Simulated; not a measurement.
# Bi2Te2PbS2 (Aleksite 7 layer): convergence and level of theory in optics

Aim: to see which settings the spectrum of Bi2Te2PbS2 (Aleksite 7 layer) depends on, and what each costs. The cell comes from an older database entry, whose edges can differ from later determinations, mostly by under a per cent.

Program: an electronic-structure code. Level of theory: DFT, PBE, plane-wave PAW, default files, scalar-relativistic, independent-particle optical response without local fields. Results are calculated unless marked as measured.

## Step 1: The starting structure

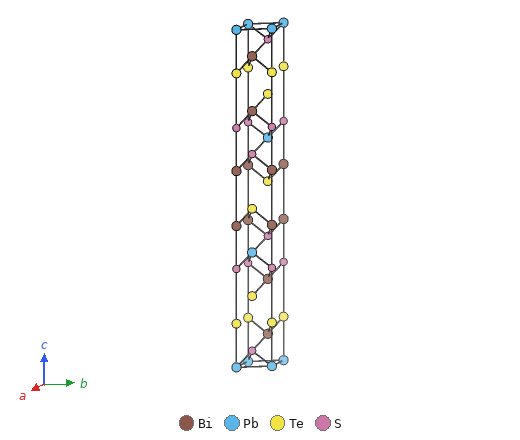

The starting structure, seen slightly off an axis (bismuth brown, lead blue, tellurium yellow, sulfur pink). This picture shows the conventional cell, with its axes. Bonds to atoms that aren't drawn are left out. Some periodic images of atoms are drawn too.

## Step 2: Spectrum

The spectrum is a sum over vertical transitions between filled and empty bands at the fixed density, so many empty bands are needed.

The input, input.yaml:

```yaml
crystal:
  lattice:
    - [2.13505, 1.2326716922, 13.4709566667]
    - [-2.13505, 1.2326716922, 13.4709566667]
    - [0.0, -2.4653433845, 13.4709566667]
  atoms:
    - { symbol: Bi, position: [0.41861, 0.41861, 0.41861] }
    - { symbol: Bi, position: [0.58139, 0.58139, 0.58139] }
    - { symbol: Pb, position: [0.0, 0.0, 0.0] }
    - { symbol: Te, position: [0.12934, 0.12934, 0.12934] }
    - { symbol: Te, position: [0.87066, 0.87066, 0.87066] }
    - { symbol: S, position: [0.70866, 0.70866, 0.70866] }
    - { symbol: S, position: [0.29134, 0.29134, 0.29134] }
kpoints:
  mp_grid: { grid: [6, 6, 6] }
scf:
  occupations: { method: fixed }
hamiltonian:
  xc: pbe
  pseudopotentials: { kind: paw }
output:
  optics:
    e_range: [0, 14]
    de: 0.05
    sigma: 0.1
    nscf_kmesh: { grid: [6, 6, 6] }
    bands: { spectra_wanted_up_to: 14 }
```

The run is started by

```sh
> dft run input.yaml --threads 4 --pin off --max-ram 8192MiB --backend cpu --events-out ev --progress --plain --runs-dir out
```

Numbers of over 12 decimals in the logs are rounded to 6 here.

Output:

```text
[...]
Crystal: 7 atoms, lattice volume = 212.718 Å³
Basis set: ecut = 420 eV, 4143 PW (Γ), FFT grids on a1−a3, a2−a3, a3
Bands: 53, of which v1, the nominal top of the filled ones, is band 44 counted from 1 (43 counted from 0)
[...]
Space group: R-3m (ITA 166), of the structure as read, at distance tolerance 6.0e-5 Å
k-points: 32 of 216
[...]
preconditioner: auto → Resta (q_TF=auto, 2.355 Å⁻¹)  ε∞=3.7  [insulator: Δε(μ)=0.336 eV  Ē_g=10.657 eV  n_scr=52 (ndim 8)  ℏωp=17.6 eV  f_vac=0.012  ε∞_Penn≈3.7]
[...]
SCF 1 converged in 11 iterations: F = -52466.088893 eV  dr2 = 1.64e-12
[...]
SCF converged after 11 iterations
Free energy (F): -52466.088893 eV
[...]
Fermi energy:    8.374087 eV
[...]
(head of the table of spectra)
# eps_inf(xx yy zz) = 22.426603 22.426603 20.432186
# eps_inf_bands = all
# eps_inf_summed_bands(xx yy zz) = 22.314630 22.314630 20.320238
# eps_inf_completed(xx yy zz) = 22.426603 22.426603 20.432186
# k_sum = mesh_cells
# eps2_relative_error = 0.0077
# eps_inf_relative_error = 0.0037
# f_sum_n_eff(xx yy zz) = 53.978398 53.978398 54.083663 of n_electrons = 88.000000
# f_sum_n_eff_momentum_only(xx yy zz) = 40.955901 40.955901 40.904283
# n_bands = 109
# n_bands_set_by = photon_energy
# valid_up_to_ev = 19.600181
# evaluated_top_ev = 59.300000
# all_electron_strengths = true
# band_completion = completed
# lanczos_steps = 8
# wanted_up_to_ev = 14.000000
# change_inside_cells = 0.0004 (estimated)
```

It took 3 min on 4 threads of Arm Neoverse V2, shared host; peak memory 2.4 GiB.

Numbers from this step:

| Property | Result |
| --- | --- |
| electronic dielectric constant ε∞, mean over x, y and z (by symmetry where fewer were run) | 21.76 |
| absorption onset, first axis (α over 10⁴ cm⁻¹, or the direct gap if that lies higher) | 0.8661 eV |
| main peak of Im epsilon, first axis | 2.386 eV |
| photocurrent from vertical transitions in a film 500 nm thick on a perfect mirror (two passes), AM1.5G, no front reflection, all carriers collected | 55.66 mA/cm² |
| least direct gap on the mesh | 0.3348 eV |
| bands summed | 109 |
| spectra valid up to | 19.60 eV |
| program's estimate of the k-sum error in Im epsilon | 0.77 % |
| electrons in the f-sum | 53.98 |

The Im ε has structure finer than the step of the table below, so its rows give means over 1 eV, whole bins alone (the curve runs from 0 to 14 eV). Peaks (eV: height): E ∥ x or y 2.4: 54.3; E ∥ z 2.5: 54.9.

Im ε against photon energy; means over each step:

```csv
photon energy (eV),E ∥ x or y,E ∥ z
1,3.14,3.25
2,35.0,21.2
3,25.4,34.0
4,8.34,8.56
5,3.15,3.35
6,2.18,2.14
7,4.15,3.79
8,3.77,4.42
9,2.34,2.57
10,1.66,1.77
11,1.43,1.39
12,1.12,0.993
13,0.852,0.823
```

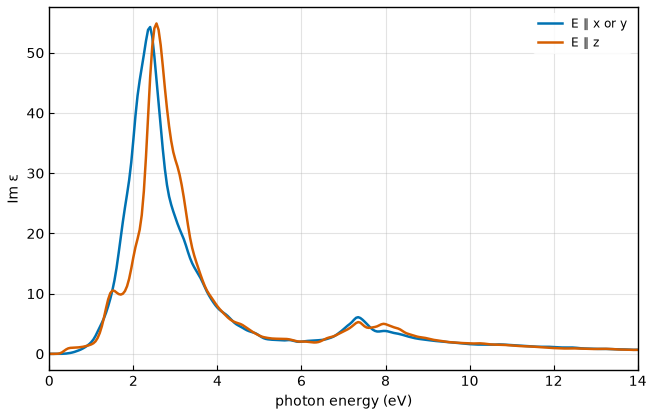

Im ε, plotted against photon energy.

## Step 3: Functional LDA

The cell stays as it is, so only the potential changes with the functional.

This step: DFT, LDA, plane-wave PAW, default files, scalar-relativistic, independent-particle optical response without local fields.

input.yaml: that of step 2 with these lines changed.

```diff
@@ -18,3 +18,3 @@
 hamiltonian:
-  xc: pbe
+  xc: lda
   pseudopotentials: { kind: paw }
```

Output:

```text
[...]
Crystal: 7 atoms, lattice volume = 212.718 Å³
Basis set: ecut = 420 eV, 4143 PW (Γ), FFT grids on a1−a3, a2−a3, a3
Bands: 53, of which v1, the nominal top of the filled ones, is band 44 counted from 1 (43 counted from 0)
[...]
k-points: 32 of 216
[...]
SCF 1 converged in 11 iterations: F = -51169.884485 eV  dr2 = 5.02e-12
[...]
SCF converged after 11 iterations
Free energy (F): -51169.884485 eV
[...]
Fermi energy:    8.038498 eV
[...]
(head of the table of spectra)
# eps_inf(xx yy zz) = 24.739890 24.739890 22.705543
# eps_inf_bands = all
# eps_inf_summed_bands(xx yy zz) = 24.627069 24.627069 22.592695
# eps_inf_completed(xx yy zz) = 24.739890 24.739890 22.705543
# k_sum = mesh_cells
# eps2_relative_error = 0.0023
# eps_inf_relative_error = 0.0037
# f_sum_n_eff(xx yy zz) = 53.980325 53.980325 54.082382 of n_electrons = 88.000000
# f_sum_n_eff_momentum_only(xx yy zz) = 40.988380 40.988380 40.937279
# n_bands = 109
# n_bands_set_by = photon_energy
# valid_up_to_ev = 19.616032
# evaluated_top_ev = 59.100000
# all_electron_strengths = true
# band_completion = completed
# lanczos_steps = 8
# wanted_up_to_ev = 14.000000
# change_inside_cells = 0.0004 (estimated)
```

Elapsed: 5.8 min, on 4 threads; peak memory 2.5 GiB; 20 min of CPU time.

This step gave:

```
electronic dielectric constant ε∞, mean over x, y and z (by symmetry where fewer were run)                                                          : 24.06
absorption onset, first axis (α over 10⁴ cm⁻¹, or the direct gap if that lies higher)                                                               : 0.7711 eV
main peak of Im epsilon, first axis                                                                                                                 : 2.290 eV
photocurrent from vertical transitions in a film 500 nm thick on a perfect mirror (two passes), AM1.5G, no front reflection, all carriers collected : 58.99 mA/cm²
least direct gap on the mesh                                                                                                                        : 0.2324 eV
spectra valid up to                                                                                                                                 : 19.62 eV
program's estimate of the k-sum error in Im epsilon                                                                                                 : 0.23 %
```

The Im ε, E ∥ x or y has structure finer than the step of the table below, so its rows give means over 1 eV, whole bins alone (the curve runs from 0 to 14 eV). Peaks (eV: height): base run 2.4: 54.3; functional LDA 2.3: 57.1.

The runs together, line E ∥ x or y. The Im ε, E ∥ x or y by photon energy; means over each step:

```csv
photon energy (eV),base run,functional LDA
1,3.14,4.80
2,35.0,41.1
3,25.4,22.9
4,8.34,7.41
5,3.15,2.90
6,2.18,2.12
7,4.15,4.36
8,3.77,3.64
9,2.34,2.27
10,1.66,1.63
11,1.43,1.39
12,1.12,1.09
13,0.852,0.839
```

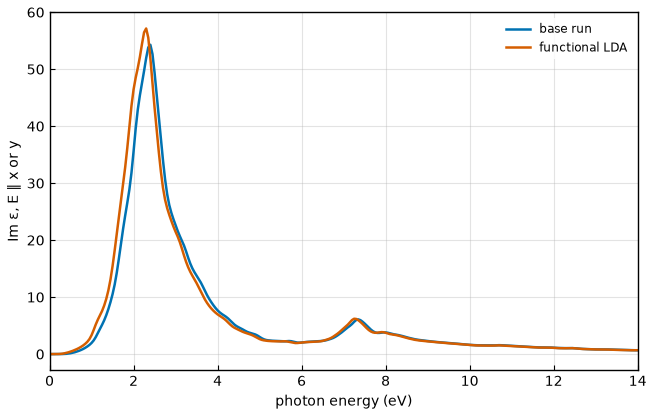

Im ε, E ∥ x or y, plotted against photon energy.

ε∞ goes from 21.8 to 24.1, the least direct gap goes from 0.335 to 0.232 eV, the onset goes from 0.866 to 0.771 eV and the main peak goes from 2.39 to 2.29 eV, at 2.0 times the base run's time.

## Step 4: Functional r2SCAN

The geometry of step 2 again, with the functional and the cutoff changed.

One rung up from the GGA: a meta-GGA.

This step: DFT, r2SCAN, plane-wave PAW, default files, scalar-relativistic, independent-particle optical response without local fields.

input.yaml: that of step 3 with these lines changed.

```diff
@@ -18,3 +18,3 @@
 hamiltonian:
-  xc: lda
+  xc: r2scan
   pseudopotentials: { kind: paw }
```

Total energies of two functionals don't compare. The cutoff isn't typed and follows the default for these files.

Output:

```text
[...]
Crystal: 7 atoms, lattice volume = 212.718 Å³
Basis set: ecut = 500 eV, 5443 PW (Γ), FFT grids on a1−a3, a2−a3, a3, exchange–correlation on 128×128×400 points (64 copies of the dense FFT grid, shifted against one another)
Bands: 53, of which v1, the nominal top of the filled ones, is band 44 counted from 1 (43 counted from 0)
[...]
k-points: 32 of 216
[...]
SCF 1 converged in 11 iterations: F = -52547.214627 eV  dr2 = 2.76e-12
[...]
SCF converged after 11 iterations
Free energy (F): -52547.214627 eV
[...]
Fermi energy:    8.248651 eV
[...]
(head of the table of spectra)
# eps_inf(xx yy zz) = 18.636075 18.636075 16.916927
# eps_inf_bands = all
# eps_inf_summed_bands(xx yy zz) = 18.529040 18.529040 16.809952
# eps_inf_completed(xx yy zz) = 18.636075 18.636075 16.916927
# k_sum = mesh_cells
# eps2_relative_error = 0.0067
# eps_inf_relative_error = 0.0037
# f_sum_n_eff(xx yy zz) = 56.643548 56.643548 56.762093 of n_electrons = 88.000000
# f_sum_n_eff_momentum_only(xx yy zz) = 39.016150 39.016150 38.973042
# n_bands = 109
# n_bands_set_by = photon_energy
# valid_up_to_ev = 20.511175
# evaluated_top_ev = 61.200000
# all_electron_strengths = true
# band_completion = completed
# lanczos_steps = 8
# wanted_up_to_ev = 14.000000
# change_inside_cells = 0.0003 (estimated)
```

The job ended after 3.8 min (4 threads; peak memory 2.9 GiB; 15 min of CPU time).

Read-outs, printed or worked out from the files:

| Item | Value |
| --- | --- |
| electronic dielectric constant ε∞, mean over x, y and z (by symmetry where fewer were run) | 18.06 |
| absorption onset, first axis (α over 10⁴ cm⁻¹, or the direct gap if that lies higher) | 1.097 eV |
| main peak of Im epsilon, first axis | 2.637 eV |
| photocurrent from vertical transitions in a film 500 nm thick on a perfect mirror (two passes), AM1.5G, no front reflection, all carriers collected | 46.82 mA/cm² |
| least direct gap on the mesh | 0.5769 eV |
| spectra valid up to | 20.51 eV |
| program's estimate of the k-sum error in Im epsilon | 0.67 % |
| electrons in the f-sum | 56.64 |

The Im ε, E ∥ x or y has structure finer than the step of the table below, so its rows give means over 1 eV, whole bins alone (the curve runs from 0 to 14 eV). Peaks (eV: height): base run 2.4: 54.3; functional r2SCAN 2.6: 49.3.

The runs together, line E ∥ x or y. The Im ε, E ∥ x or y by photon energy; means over each step:

```csv
photon energy (eV),base run,functional r2SCAN
1,3.14,0.975
2,35.0,20.0
3,25.4,32.5
4,8.34,11.0
5,3.15,4.15
6,2.18,2.10
7,4.15,2.51
8,3.77,4.47
9,2.34,2.91
10,1.66,1.93
11,1.43,1.55
12,1.12,1.29
13,0.852,0.990
```

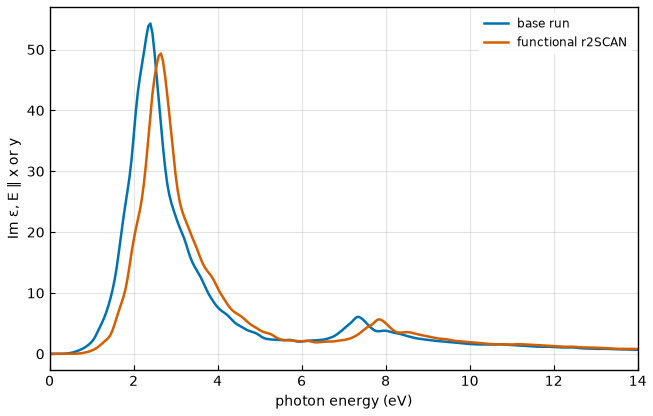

Im ε, E ∥ x or y, plotted against photon energy.

ε∞ goes from 21.8 to 18.1, the least direct gap goes from 0.335 to 0.577 eV, the onset goes from 0.866 to 1.10 eV and the main peak goes from 2.39 to 2.64 eV, at 1.3 times the base run's time.

[end of part 1 of 2]

[Logs are printed without paths, hosts, clocks, repeated set-up lines and the standing remarks that a program may print on its own settings, such as how far it seeks lower states.]

[Hosts, paths, dates, database ids (printed as entryN), source tags and the programs' standing remarks are cut or masked in the printed files.]
